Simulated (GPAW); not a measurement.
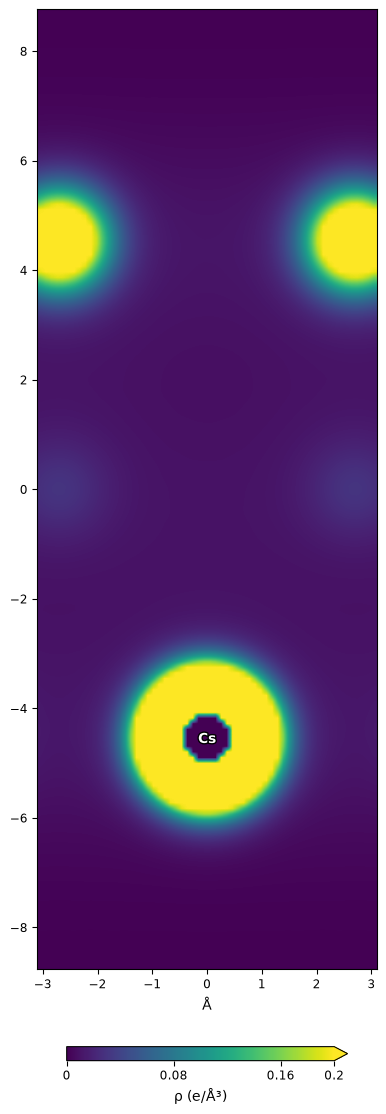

Figure 1: Cs (slab). Valence charge density (pseudo) on the (010) plane of the calculation cell, a cut from vacuum to vacuum.

These are results of GPAW 26.7.0, GPAW Kohn-Sham DFT of a periodic cell, PBEsol, PAW data sets made by gpaw-setup for the functional, not measurements.

The density is the valence pseudo-density of a PAW calculation; it isn't the true density close to the nuclei.

Describe what can be read from this map.

Atoms in the plane: Cs.
The density dies away to nearly zero in the vacuum.

The GPAW run behind this (3 atoms in its input) took 89 s on one thread of Arm Neoverse V2. The host was shared with other jobs, which can slow a run.
